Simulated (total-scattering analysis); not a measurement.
# S(Q) of amorphous C

1000 atoms of amorphous C at 300 K were simulated by classical molecular dynamics, LCBOP (Los and Fasolino, Phys. Rev. B 68, 024107 (2003)). The density is 2.30 g/cm³, the mean pressure −6.9 GPa at fixed volume. All curves are averages over 3.0 ps. How it was made: 1000 atoms placed at random at 2.3 g/cm³, melted at 5500 K for 4 ps, cooled at 400 K/ps. So fast a quench leaves no time for crystals.

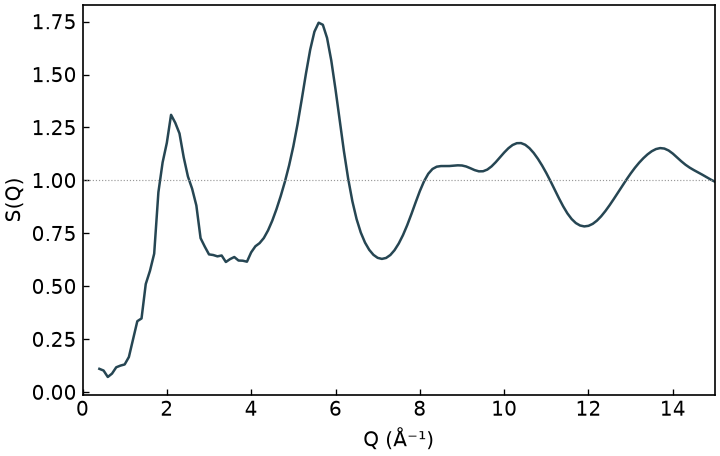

The highest peak, about 1.7, stands at 5.63 Å⁻¹. With a single element every pair has the same weight, so X-rays and neutrons give the same S(Q). The nearest neighbours lie 1.44 Å apart. A smaller peak comes before it, at 2.1 Å⁻¹. Further peaks follow at 10.4 and 13.7 Å⁻¹, lower and lower as S(Q) settles to 1.

Cost of the run (LAMMPS, dynamics of 65097 steps in all, C, 1000 atoms): 6.1 min of wall time on 1 thread of AMD EPYC 9R45 (Zen 5), shared host.
